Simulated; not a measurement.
# CH4FNSSi: molecular dynamics

CH4FNSSi, computed with RKS revPBE-d3bj/def2-SVP.

The geometry comes from this level: PBE0-D4/def2-TZVP. Figures and captions count atoms from 1; the log counts them from 0 in places.

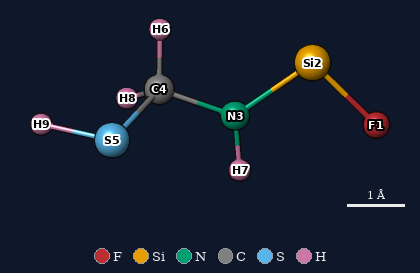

The starting structure (ball-and-stick view, seen at a tilt; atoms are numbered from 1 in the order of the input). Bond lengths as drawn: C–H 1.09 Å, C–N 1.43 Å, C–S 1.83 Å, F–Si 1.62 Å, H–N 1.01 Å, H–S 1.34 Å and N–Si 1.71 Å.

Input
```yaml
crystal:
  periodic: [false, false, false]
  atoms:
    - {symbol: F, position_ang: [1.817265, 0.094954, -2.678273]}
    - {symbol: Si, position_ang: [0.737734, 0.973842, -1.848587]}
    - {symbol: N, position_ang: [0.325312, -0.200117, -0.671675]}
    - {symbol: C, position_ang: [-0.604451, 0.028511, 0.391570]}
    - {symbol: S, position_ang: [0.286973, 0.069681, 1.990781]}
    - {symbol: H, position_ang: [-1.101053, 0.987986, 0.227043]}
    - {symbol: H, position_ang: [0.776148, -1.106622, -0.643768]}
    - {symbol: H, position_ang: [-1.365555, -0.752479, 0.442085]}
    - {symbol: H, position_ang: [-0.783873, -0.142058, 2.773725]}
basis:
  gaussian: {orbitals: def2-SVP}
hamiltonian: {xc: {name: revPBE}, dispersion: d3bj}
md: {timestep: 2 fs, n_steps: 20, ensemble: nvt_nose_hoover, temperature: 1000, initial_velocities: maxwell_boltzmann, seed: 11}
```

Machine: 4 threads of Intel Xeon @ 2.80GHz, 23 GiB of memory available, shared host.

Launch command:
```bash
dft run in.yaml --threads 4 --pin off --events-out ev --progress --plain --max-ram 10444MiB
```

What the program printed
```
Functional definition: revPBE
  name "revPBE"
  cite "Zhang & Yang, Phys. Rev. Lett. 80, 890 (1998) doi:10.1103/PhysRevLett.80.890"
  cite "Perdew, Burke & Ernzerhof, Phys. Rev. Lett. 77, 3865 (1996) doi:10.1103/PhysRevLett.77.3865"
  parameter kappa = 1.245
  parameter beta = 0.06672455060314922
  exchange = pbe_x(kappa = kappa, mu = beta*pi^2/3)
  correlation = pbe_c(beta = beta)
1111 factors; their error is unknown
mean field evaluation 1: about -23999.0583 eV, gradient 6.5e1 eV
mean field evaluation 2: about -23954.8531 eV, gradient 1.4e2 eV
mean field evaluation 4: about -24007.6383 eV, gradient 1.4e1 eV
mean field evaluation 8: about -24007.9682 eV, gradient 6.5e-2 eV
mean field evaluation 16: about -24007.8846 eV, gradient 1.3e-4 eV
mean field -24007.88455952 eV, -882.2734844336 hartree, gradient 4.9e-5 eV, S^2 0.000000; 0 other end points of the search recorded, 0 dependent functions left out
the calculation of the forces begins
reference -24007.88460193 eV, -882.2734859923 hartree; 28, 28 occupied and 70, 70 virtual orbitals, 1111 factors
md step     0: t =     0.00 fs  T =  1000.0 K  F+E_penalty+E_count = -24008.44187484 eV  E_kin = 0.904820 eV  conserved = -24007.53705484 eV  (29 SCF iters)
these checks for a lower state are left out or cut short: starts, cluster_reference, orbital_swaps, neighbouring_geometries, increment
1111 factors; their error is unknown
mean field -24007.41585224 eV, -882.2562597589 hartree, gradient 2.5e-5 eV, S^2 0.000000; 0 other end points of the search recorded, 0 dependent functions left out
[... from here on the field's lines of each further geometry are left out, up to the last ...]
md step     1: t =     2.00 fs  T =   651.3 K  F+E_penalty+E_count = -24007.97554669 eV  E_kin = 0.589293 eV  conserved = -24007.38627443 eV  (30 SCF iters, 5 dispersion substeps)
md step     2: t =     4.00 fs  T =   551.4 K  F+E_penalty+E_count = -24007.96494888 eV  E_kin = 0.498890 eV  conserved = -24007.46623345 eV  (30 SCF iters, 5 dispersion substeps)
md step     3: t =     6.00 fs  T =   381.1 K  F+E_penalty+E_count = -24007.76227434 eV  E_kin = 0.344792 eV  conserved = -24007.41792467 eV  (30 SCF iters, 5 dispersion substeps)
md step     4: t =     8.00 fs  T =   460.0 K  F+E_penalty+E_count = -24007.86752079 eV  E_kin = 0.416246 eV  conserved = -24007.45215031 eV  (30 SCF iters, 5 dispersion substeps)
md step     5: t =    10.00 fs  T =   579.3 K  F+E_penalty+E_count = -24007.94439818 eV  E_kin = 0.524186 eV  conserved = -24007.42182448 eV  (30 SCF iters, 5 dispersion substeps)
md step     6: t =    12.00 fs  T =   787.2 K  F+E_penalty+E_count = -24008.22484478 eV  E_kin = 0.712292 eV  conserved = -24007.51533833 eV  (29 SCF iters, 5 dispersion substeps)
md step     7: t =    14.00 fs  T =   689.8 K  F+E_penalty+E_count = -24008.07054172 eV  E_kin = 0.624138 eV  conserved = -24007.45058595 eV  (30 SCF iters, 5 dispersion substeps)
md step     8: t =    16.00 fs  T =   608.3 K  F+E_penalty+E_count = -24007.99752940 eV  E_kin = 0.550390 eV  conserved = -24007.45269645 eV  (31 SCF iters, 5 dispersion substeps)
md step     9: t =    18.00 fs  T =   476.5 K  F+E_penalty+E_count = -24007.89456998 eV  E_kin = 0.431117 eV  conserved = -24007.47031673 eV  (31 SCF iters, 5 dispersion substeps)
md step    10: t =    20.00 fs  T =   424.7 K  F+E_penalty+E_count = -24007.78990009 eV  E_kin = 0.384265 eV  conserved = -24007.41375656 eV  (32 SCF iters, 5 dispersion substeps)
md step    11: t =    22.00 fs  T =   495.6 K  F+E_penalty+E_count = -24007.92300212 eV  E_kin = 0.448386 eV  conserved = -24007.48422069 eV  (32 SCF iters, 5 dispersion substeps)
md step    12: t =    24.00 fs  T =   360.0 K  F+E_penalty+E_count = -24007.70004317 eV  E_kin = 0.325725 eV  conserved = -24007.38546213 eV  (31 SCF iters, 5 dispersion substeps)
md step    13: t =    26.00 fs  T =   614.5 K  F+E_penalty+E_count = -24008.01878491 eV  E_kin = 0.556027 eV  conserved = -24007.47589149 eV  (32 SCF iters, 5 dispersion substeps)
md step    14: t =    28.00 fs  T =   435.5 K  F+E_penalty+E_count = -24007.77934305 eV  E_kin = 0.394035 eV  conserved = -24007.40074317 eV  (31 SCF iters, 5 dispersion substeps)
md step    15: t =    30.00 fs  T =   482.8 K  F+E_penalty+E_count = -24007.86483465 eV  E_kin = 0.436843 eV  conserved = -24007.44563830 eV  (31 SCF iters, 5 dispersion substeps)
md step    16: t =    32.00 fs  T =   656.7 K  F+E_penalty+E_count = -24008.04547656 eV  E_kin = 0.594198 eV  conserved = -24007.47189454 eV  (31 SCF iters, 5 dispersion substeps)
md step    17: t =    34.00 fs  T =   542.8 K  F+E_penalty+E_count = -24007.87981830 eV  E_kin = 0.491179 eV  conserved = -24007.41255345 eV  (29 SCF iters, 5 dispersion substeps)
md step    18: t =    36.00 fs  T =   665.3 K  F+E_penalty+E_count = -24008.06344894 eV  E_kin = 0.602018 eV  conserved = -24007.48888267 eV  (30 SCF iters, 5 dispersion substeps)
md step    19: t =    38.00 fs  T =   721.5 K  F+E_penalty+E_count = -24008.05880074 eV  E_kin = 0.652828 eV  conserved = -24007.43768017 eV  (30 SCF iters, 5 dispersion substeps)
the calculation of the forces begins
reference -24007.41237781 eV, -882.2561320760 hartree; 28, 28 occupied and 70, 70 virtual orbitals, 1111 factors
1111 factors; their error is unknown
mean field evaluation 192: about -24007.4123 eV, gradient 1.9e-2 eV
mean field -24007.41233542 eV, -882.2561305181 hartree, gradient 2.2e-5 eV, S^2 0.000000; 1 other end points of the search recorded, 0 dependent functions left out
the calculation of the forces begins
reference -24007.41237781 eV, -882.2561320760 hartree; 28, 28 occupied and 70, 70 virtual orbitals, 1111 factors
md step    20: t =    40.00 fs  T =   625.1 K  F+E_penalty+E_count = -24007.96641984 eV  E_kin = 0.565569 eV  conserved = -24007.43685829 eV  (30 SCF iters, 5 dispersion substeps)
```

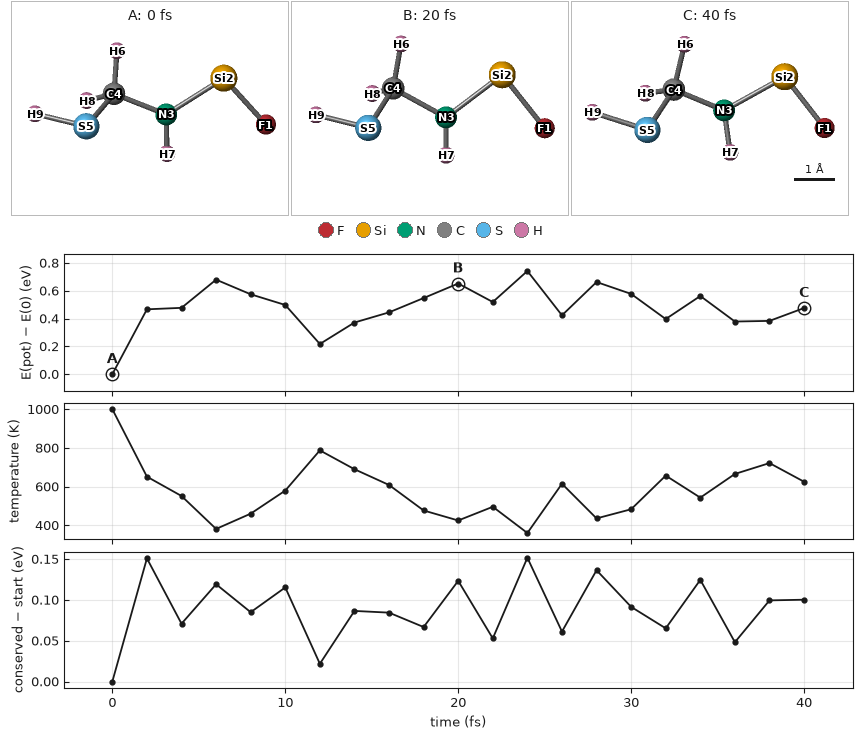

Frames of the molecular dynamics (ball-and-stick, seen at a tilt) above the curves, on which the letters mark them. The trajectory kept here has 21 frames over 40 fs. The temperature starts at 1000 K, ranges from 360 to 1000 K and averages 548 K over the second half. The potential energy ends 0.475 eV above its first value. The conserved quantity stays within 0.15 eV. After an unweighted best fit of the last frame on the first, the root-mean-square displacement is 0.18 Å.

```
Total energy: -24007.96646223 eV, -882.2764943028 hartree
Atom 0 at     1.938865     0.115744    -2.526142 Å, force     0.923472    -0.743044    -0.410442 eV/Å
Atom 1 at     0.639962     0.922255    -1.970707 Å, force    -0.970684     1.250186     0.022674 eV/Å
Atom 2 at     0.239520    -0.108175    -0.633149 Å, force     2.273372    -1.421283    -1.511201 eV/Å
Atom 3 at    -0.640053     0.164088     0.413263 Å, force     0.126043     3.170692     0.687763 eV/Å
Atom 4 at     0.342252    -0.016803     1.973176 Å, force    -1.060291     0.136018     1.454765 eV/Å
Atom 5 at    -0.909565     1.350667     0.235336 Å, force    -0.269359    -2.585705     0.653374 eV/Å
Atom 6 at     0.936741    -0.900250    -0.542171 Å, force    -1.050422     0.435027     0.240548 eV/Å
Atom 7 at    -1.462192    -0.532692     0.486527 Å, force    -1.122552    -0.245840    -0.032762 eV/Å
Atom 8 at    -0.748867    -0.027849     2.920702 Å, force     1.150422     0.003949    -1.104718 eV/Å
Dipole moment:    -0.371520    -0.161821     0.229221 e Å
```

Trajectory as extended XYZ (Å, eV, eV/Å), 11 of the 21 frames kept, from step=0 to step=20
```
9
Properties=species:S:1:pos:R:3:forces:R:3 step=0 time_fs=0.0 energy=-24008.44188 temperature=1000.0
F     1.8173    0.0950   -2.6783    1.0021  -0.7728  -0.7935
Si    0.7377    0.9738   -1.8486   -0.6671   1.5004  -0.0157
N     0.3253   -0.2001   -0.6717   -0.3172  -0.1499   0.3061
C    -0.6045    0.0285    0.3916    0.1469  -0.0551  -0.0034
S     0.2870    0.0697    1.9908    0.7221   0.1012   0.2817
H    -1.1011    0.9880    0.2270   -0.3163   0.5099  -0.1182
H     0.7761   -1.1066   -0.6438    0.3150  -0.6247   0.0252
H    -1.3656   -0.7525    0.4421   -0.4686  -0.4220   0.0180
H    -0.7839   -0.1421    2.7737   -0.4170  -0.0870   0.2998
9
Properties=species:S:1:pos:R:3:forces:R:3 step=2 time_fs=4.0 energy=-24007.96495 temperature=551.4
F     1.8170    0.1022   -2.6445    1.4987  -1.2283  -1.1081
Si    0.7210    0.9529   -1.8503   -0.9578   2.7533  -0.4609
N     0.3298   -0.1556   -0.6478    1.2244  -3.6946  -0.4459
C    -0.5668    0.0315    0.3669   -3.7980   0.4213   1.8153
S     0.2932    0.0607    1.9690   -0.8942  -0.2046   1.8611
H    -1.0730    0.9879    0.1588   -0.0364   0.7039   0.2505
H     0.7426   -1.1245   -0.6328   -0.0242   0.8275  -0.1513
H    -1.5265   -0.6380    0.4996    1.6173   0.1712  -0.6273
H    -0.8549   -0.1573    2.8393    1.3701   0.2503  -1.1335
9
Properties=species:S:1:pos:R:3:forces:R:3 step=4 time_fs=8.0 energy=-24007.86752 temperature=460.0
F     1.8286    0.0998   -2.6195    1.3634  -1.0753  -1.0047
Si    0.6991    0.9465   -1.8543   -0.7882   2.6479  -0.6717
N     0.3434   -0.1425   -0.6286    1.3177  -4.0389  -0.8576
C    -0.5706    0.0377    0.3642   -2.3776   4.5435   1.3074
S     0.2960    0.0508    1.9553    1.0433   0.1480   0.4706
H    -1.0735    1.1277    0.1188    0.9869  -1.6389   0.7023
H     0.7516   -1.1225   -0.6387   -0.1337   1.0833  -0.0342
H    -1.4832   -0.5178    0.4707   -0.7272  -1.5362  -0.3569
H    -0.7504   -0.1406    2.7582   -0.6846  -0.1334   0.4449
9
Properties=species:S:1:pos:R:3:forces:R:3 step=6 time_fs=12.0 energy=-24008.22485 temperature=787.2
F     1.8511    0.0889   -2.6025    0.6745  -0.4193  -0.6156
Si    0.6730    0.9542   -1.8620   -0.0908   1.3240  -0.6103
N     0.3672   -0.1642   -0.6182   -0.5627  -0.0679  -0.5151
C    -0.6058    0.0943    0.3780   -0.0623  -2.0271   0.5019
S     0.3036    0.0417    1.9439    0.7943   0.0869   0.4704
H    -0.9481    1.0641    0.1771   -1.0866   2.2484  -0.1493
H     0.7877   -1.0708   -0.6506    0.5374  -1.1774   0.2538
H    -1.5017   -0.5947    0.3844    0.5259   0.1435   0.0075
H    -0.7429   -0.1423    2.7412   -0.7298  -0.1110   0.6568
9
Properties=species:S:1:pos:R:3:forces:R:3 step=8 time_fs=16.0 energy=-24007.99753 temperature=608.3
F     1.8790    0.0746   -2.5905   -0.1231   0.3228  -0.2622
Si    0.6465    0.9692   -1.8729    0.7910  -0.2733  -0.4067
N     0.3865   -0.1892   -0.6135    0.0024  -0.9721  -0.3306
C    -0.6426    0.1358    0.3968    0.3085  -1.0565  -0.9887
S     0.3147    0.0328    1.9351   -1.6606  -0.3811   1.9948
H    -0.9419    1.2344    0.2302   -0.2534  -1.3024  -0.0308
H     0.8854   -1.1606   -0.6254   -1.1997   1.9193   0.4140
H    -1.4802   -0.6700    0.3035    0.6644   1.4553   0.5013
H    -0.8346   -0.1592    2.8147    1.4704   0.2880  -0.8912
9
Properties=species:S:1:pos:R:3:forces:R:3 step=10 time_fs=20.0 energy=-24007.78990 temperature=424.7
F     1.9060    0.0627   -2.5806   -0.7088   0.8784  -0.0529
Si    0.6241    0.9828   -1.8861    1.4539  -1.6068  -0.0778
N     0.4019   -0.2179   -0.6128   -3.2135   5.1232  -0.6118
C    -0.6704    0.1613    0.4054    3.5627   1.8284  -0.8944
S     0.3188    0.0223    1.9350   -0.3170  -0.0425   0.6421
H    -0.9972    1.2943    0.2659    0.2533  -2.1093  -0.1540
H     0.8580   -1.0638   -0.5367    1.3264  -2.8426   0.5253
H    -1.4000   -0.5760    0.2897   -2.2729  -1.2500   0.3075
H    -0.7347   -0.1382    2.7761   -0.0841   0.0213   0.3160
9
Properties=species:S:1:pos:R:3:forces:R:3 step=12 time_fs=24.0 energy=-24007.70004 temperature=360.0
F     1.9276    0.0579   -2.5713   -1.0523   1.1566   0.0717
Si    0.6097    0.9879   -1.9000    1.9020  -2.0583  -0.2015
N     0.3911   -0.2079   -0.6167   -0.7688  -0.1652   0.5533
C    -0.6609    0.1937    0.4026    1.5360  -6.1753  -0.2009
S     0.3220    0.0117    1.9377    0.8037   0.3185  -0.3307
H    -1.0403    1.1293    0.2705   -1.0467   3.5393  -0.7246
H     0.9102   -1.1687   -0.3957   -1.3304   2.4755  -0.6086
H    -1.5495   -0.5677    0.3351    1.1076   1.0168   0.4155
H    -0.6610   -0.1145    2.7971   -1.1512  -0.1079   1.0259
9
Properties=species:S:1:pos:R:3:forces:R:3 step=14 time_fs=28.0 energy=-24007.77934 temperature=435.5
F     1.9408    0.0623   -2.5613   -1.1234   1.1122   0.1451
Si    0.6054    0.9820   -1.9149    1.8278  -1.8359  -0.2343
N     0.3686   -0.1935   -0.6160   -3.3013   3.9890  -0.6302
C    -0.6364    0.1717    0.3949   -1.3914   1.4401  -0.3246
S     0.3279    0.0024    1.9400   -1.1834   0.1992   1.7291
H    -1.1502    1.2650    0.1981    1.5805  -1.8492   0.2932
H     0.8139   -0.9954   -0.3274    1.8845  -2.8711   0.4088
H    -1.5762   -0.4476    0.4368    0.6006  -0.3190  -0.1090
H    -0.7250   -0.1037    2.9388    1.1061   0.1346  -1.2780
9
Properties=species:S:1:pos:R:3:forces:R:3 step=16 time_fs=32.0 energy=-24008.04548 temperature=656.7
F     1.9450    0.0756   -2.5501   -0.8641   0.7797   0.1223
Si    0.6111    0.9661   -1.9314    1.4183  -1.0743  -0.4240
N     0.3195   -0.1519   -0.6175    0.7888  -2.1324   0.3960
C    -0.6247    0.1635    0.3837   -0.5600   1.7871   0.8570
S     0.3291   -0.0059    1.9497    0.1934   0.4099   0.8045
H    -1.0542    1.1844    0.1621    0.5092   0.0158   0.3872
H     0.8747   -1.0296   -0.2684   -0.7812   1.6218  -1.3697
H    -1.5419   -0.3861    0.5292   -0.7031  -1.4094  -0.3627
H    -0.6513   -0.0757    2.9154   -0.0014   0.0018  -0.4107
9
Properties=species:S:1:pos:R:3:forces:R:3 step=18 time_fs=36.0 energy=-24008.06345 temperature=665.3
F     1.9425    0.0952   -2.5379   -0.1658   0.1218  -0.0457
Si    0.6244    0.9443   -1.9502    0.4107  -0.0410  -0.3004
N     0.2751   -0.1266   -0.6177    0.9249  -0.6566  -1.5535
C    -0.6209    0.1686    0.3855   -2.1414  -1.0948   2.1745
S     0.3320   -0.0123    1.9625    1.9768   0.4171  -0.8552
H    -0.9113    1.1770    0.1694   -1.0012   1.4206   0.4138
H     0.8690   -0.9094   -0.3795    0.5088  -0.8345  -0.2713
H    -1.5722   -0.4989    0.5602    1.1966   0.7366  -0.7674
H    -0.6032   -0.0473    2.8555   -1.7093  -0.0692   1.2053
9
Properties=species:S:1:pos:R:3:forces:R:3 step=20 time_fs=40.0 energy=-24007.96642 temperature=625.1
F     1.9389    0.1157   -2.5261    0.9235  -0.7430  -0.4104
Si    0.6400    0.9223   -1.9707   -0.9707   1.2502   0.0227
N     0.2395   -0.1082   -0.6331    2.2734  -1.4213  -1.5112
C    -0.6401    0.1641    0.4133    0.1260   3.1707   0.6878
S     0.3423   -0.0168    1.9732   -1.0603   0.1360   1.4548
H    -0.9096    1.3507    0.2353   -0.2694  -2.5857   0.6534
H     0.9367   -0.9002   -0.5422   -1.0504   0.4350   0.2405
H    -1.4622   -0.5327    0.4865   -1.1226  -0.2458  -0.0328
H    -0.7489   -0.0278    2.9207    1.1504   0.0039  -1.1047
```

Results in brief

| quantity | value |
| --- | --- |
| outcome | finished |
| mean temperature over the second half | 548 K |
| trajectory | 20 steps, 40 fs |
| ensemble | nvt_nose_hoover |
| temperature in the input | 1000 K |
| time step | 2 fs |
| potential energy (last step) | −24007.9665 eV |
| mean-field energy (last step) | −24007.4124 eV |
| dispersion energy (last step) | −0.5541 eV |
| SCF solution under orbital rotations (last step) | stable |
| largest force (length of the vector) (last step) | 3.247 eV/Å |
| dipole moment (last step) | 2.24 D |
| wall time | 15 s (CPU time 55 s) |
| peak memory | 0.16 GiB |

So short a trajectory is not equilibrated. The mean temperature stays far from the 1000 K of the thermostat over the second half: the run isn't equilibrated.
